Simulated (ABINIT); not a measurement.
# Beyond one shot: RbBr (Pm-3m), part 4 of 4

Wanted: G0W0 and self-consistent gaps of RbBr (Pm-3m), with the cost of the cycles.

ABINIT 10.8.3; LDA and many-body steps on it, plane waves. Known limits of the many-body steps: not at the basis limit; no spin-orbit coupling; coarse k mesh.

So far. Step 19 (evGW, cycle 4): Against the cycle before, the gap moves by −0.011 eV.

### 21. Screening, 4×4×4 mesh, 54 bands, screening to 106.1 eV

This step: RPA screening on LDA from quasiparticle energies, plane waves, norm-conserving pseudopotentials.

File run.abi:

```
acell 3*1.0 Angstrom
rprim 
  4.126077300000 0.000000000000 0.000000000000
  0.000000000000 4.126077300000 0.000000000000
  0.000000000000 0.000000000000 4.126077300000
ntypat 2
znucl 37 35
natom 2
typat 1 2
xred 
  0.000000000000 0.000000000000 0.000000000000
  0.500000000000 0.500000000000 0.500000000000
pp_dirpath "pseudos"
pseudos "Rb.upf, Br.upf"
ecut 18
ngkpt 4 4 4
nshiftk 1
shiftk 0 0 0
kptopt 1
chksymbreak 0
istwfk *1
occopt 1
irdwfk 1
optdriver 3
nband 54
ecuteps 3.9
inclvkb 2
awtr 1
symchi 1
irdqps 1
gwcalctyp 10
nqptdm 9
qptdm 
  0.2500000000 0.0000000000 0.0000000000
  0.5000000000 0.0000000000 0.0000000000
  0.2500000000 0.2500000000 0.0000000000
  0.5000000000 0.2500000000 0.0000000000
  0.5000000000 0.5000000000 0.0000000000
  0.2500000000 0.2500000000 0.2500000000
  0.5000000000 0.2500000000 0.2500000000
  0.5000000000 0.5000000000 0.2500000000
  0.5000000000 0.5000000000 0.5000000000
indata_prefix "in"
outdata_prefix "out"
tmpdata_prefix "tmp"
```

File mrgscr.stdin:

```
2
merged
q0_SCR
out_SCR
1
```

The run is started by

```sh
$ OMP_NUM_THREADS=1 mpirun -n 4 abinit run.abi > log; mrgscr < mrgscr.stdin
```

Log:

```text
.Version 10.8.3 of ABINIT. v10.8.2 released Aug 2026.

 Symmetries : space group Pm -3 m (#221); Bravais cP (primitive cubic)
[... echo of the input left out ...]
== DATASET  1 ==================================================================
-   mpi_nproc: 4, omp_nthreads: 1 (-1 if OMP is not activated)

--- !DatasetInfo
iteration_state: {dtset: 1, }
dimensions: {natom: 2, nkpt: 10, mband: 54, nsppol: 1, nspinor: 1, nspden: 1, mpw: 1750, }
cutoff_energies: {ecut:  18.0, pawecutdg:  -1.0, }
[...]
q-point number  1        q = ( 0.250000, 0.000000, 0.000000) [r.l.u.]
--------------------------------------------------------------------------------
[... chi0 elements left out ...]
  Average fulfillment of the sum rule on Im[epsilon] for q-point    2 :    106.53  [%]

--------------------------------------------------------------------------------
  q-point number  2        q = ( 0.500000, 0.000000, 0.000000) [r.l.u.]
--------------------------------------------------------------------------------
[... chi0 elements left out ...]
  Average fulfillment of the sum rule on Im[epsilon] for q-point    3 :     94.03  [%]

 [... 7 further q-points ...]
```

It took 9.8 s on 4 MPI ranks of Arm Neoverse V1, shared host; peak memory 0.45 GiB.

This step gave:

```
plasma frequency                    : 17.72 eV
plane waves in the screening matrix : 179
```

This screening reads the quasiparticle levels of the cycle before.

### 22. evGW, cycle 5

This step: evGW on LDA, plane waves, norm-conserving pseudopotentials.

run.abi: that of step 21 with these lines changed.

```diff
@@ -23,12 +23,10 @@
 irdwfk 1
-optdriver 3
+optdriver 4
 nband 54
-ecuteps 3.9
-inclvkb 2
-awtr 1
-symchi 1
-irdqps 1
 gwcalctyp 10
-nqptdm 9
-qptdm 
+ecutsigx 18
+symsigma 1
+nkptgw 10
+kptgw 
+  0.0000000000 0.0000000000 0.0000000000
   0.2500000000 0.0000000000 0.0000000000
@@ -42,2 +40,17 @@
   0.5000000000 0.5000000000 0.5000000000
+bdgw 
+  1 14
+  1 14
+  1 14
+  1 14
+  1 14
+  1 14
+  1 14
+  1 14
+  1 14
+  1 14
+ecuteps 3.9
+irdscr 1
+ppmodel 1
+irdqps 1
 indata_prefix "in"
```

The run is started by

```sh
$ OMP_NUM_THREADS=1 mpirun -n 4 abinit run.abi > log
```

Log:

```text
.Version 10.8.3 of ABINIT. v10.8.2 released Aug 2026.

 Symmetries : space group Pm -3 m (#221); Bravais cP (primitive cubic)
[... echo of the input left out ...]
== DATASET  1 ==================================================================
-   mpi_nproc: 4, omp_nthreads: 1 (-1 if OMP is not activated)

--- !DatasetInfo
iteration_state: {dtset: 1, }
dimensions: {natom: 2, nkpt: 10, mband: 54, nsppol: 1, nspinor: 1, nspden: 1, mpw: 1750, }
cutoff_energies: {ecut:  18.0, pawecutdg:  -1.0, }
[...]
.  kptgw no:  3; Maximum DeltaE = (  -5.917  -0.197) for band index:  1
[...]
.  kptgw no:  9; Maximum DeltaE = (  -8.303  -0.225) for band index:  1
.  kptgw no: 10; Maximum DeltaE = (  -7.817  -0.191) for band index:  1

== END DATASET(S) ==============================================================
================================================================================

 -outvars: echo values of variables after computation  --------
           etotal      0.0000000000E+00
            nband          54
             nkpt          10
          spgroup         221
 [... the other variables as echoed above ...]

 Calculation completed.
```

The job ended after 73 s (4 MPI ranks; peak memory 0.67 GiB; 4.9 min of CPU time).

This step gave:

| Quantity | Value |
| --- | --- |
| quasiparticle gap on the mesh | 7.101 eV |
| gap of the density functional on the mesh | 3.673 eV |
| k of the valence top | 0.5, 0.5, 0 |
| k of the conduction bottom | 0, 0, 0 |
| least direct quasiparticle gap on the computed points | 7.281 eV |

Against the cycle before, the gap moves by +0.009 eV.

### 23. Side by side

Times are wall times on 4 MPI ranks of Arm Neoverse V1, shared host, good to a factor of about two. A run's time includes the screening step that it read.

```
           run   mesh  bands  screening cutoff (eV)  DFT gap (eV)  gap on the mesh (eV)  direct (eV)  ε∞ used  time
          G0W0  4×4×4     54                  106.1         3.673                 6.118        6.294     2.87  17 s
evGW0, cycle 1  4×4×4     54                  106.1         3.673                 6.613        6.794     2.87  83 s
evGW0, cycle 2  4×4×4     54                  106.1         3.673                 6.483        6.661     2.87  84 s
evGW0, cycle 3  4×4×4     54                  106.1         3.673                 6.483        6.662     2.87  83 s
 evGW, cycle 1  4×4×4     54                  106.1         3.673                 7.033        7.212     2.42  86 s
 evGW, cycle 2  4×4×4     54                  106.1         3.673                 7.076        7.258     2.36  85 s
 evGW, cycle 3  4×4×4     54                  106.1         3.673                 7.103        7.283     2.35  85 s
 evGW, cycle 4  4×4×4     54                  106.1         3.673                 7.092        7.273     2.35  85 s
 evGW, cycle 5  4×4×4     54                  106.1         3.673                 7.101        7.281     2.35  86 s
```

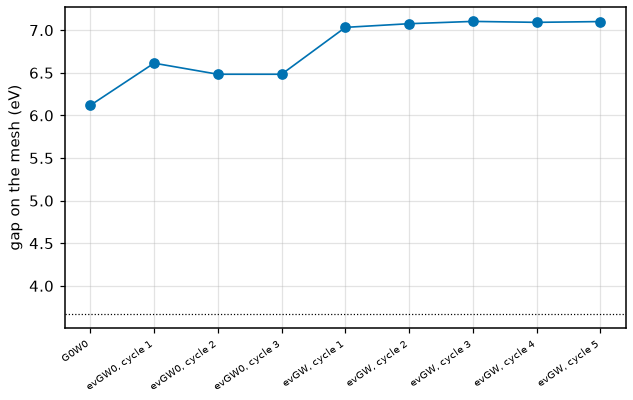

The gap through the cycles; the dotted line is the starting gap.

### 24. Results

```yaml
g0w0: 6.118 eV
evgw0_cycle_1: 6.613 eV
evgw0_cycle_2: 6.483 eV
evgw0_cycle_3: 6.483 eV
evgw_cycle_1: 7.033 eV
evgw_cycle_2: 7.076 eV
evgw_cycle_3: 7.103 eV
evgw_cycle_4: 7.092 eV
evgw_cycle_5: 7.101 eV
known_limits: not at the basis limit; no spin-orbit coupling; coarse k mesh
```

What this shows: Only the bands that the input lists are updated; the others, empty or deep, keep the functional's energies or take a rigid shift. The evGW loop starts from the last levels of evGW0, so its cycles and time come on top of those. evGW0 ends at 6.48 eV, +0.37 eV from G0W0, after 3 cycles that took 3.6 min beside the first screening; the last moved the gap by 0.000 eV. evGW ends at 7.10 eV, +0.98 eV from G0W0, after 5 cycles that took 7.1 min beside the first screening; the last moved the gap by 0.009 eV. The first cycle of evGW0 takes the full correction, without the factor Z, so it overshoots the one-shot value. Bands and cutoff are finite, so the gap is not at the basis limit. The miss can reach some tenths of an eV and take either sign; the mesh is an error of its own. The 4×4×4 mesh is coarse for this cell, which bears on the long-range parts of exchange and screening. In the updated screening the q = 0 part is built from Kohn-Sham bands under a rigid shift, the other q from the quasiparticle levels. The many-body steps are scalar-relativistic: spin-orbit coupling is not in them.

[Paths, hosts, dates, memory and timing lines, banners, echoed tables and standing remarks are left out of the program output.]

[Logs are printed without paths, hosts, clocks, repeated set-up lines and the standing remarks that a program may print on its own settings, such as how far it seeks lower states.]

[Runs of the session that timed out or met a known fault of the program may be left out.]

[Hosts, paths, dates, database ids (printed as entryN), source tags and the programs' standing remarks are cut or masked in the printed files.]

[G0W0 gaps are taken among the corrected bands and points alone; a level outside them can change the order at an edge.]

[Where the unnamed code stands beside ABINIT at settings called matched, ABINIT's density can come from a denser mesh and the files from another edition; pairs whose starting gaps differed by over 0.03 eV were left out, so agreement reads better than it is.]
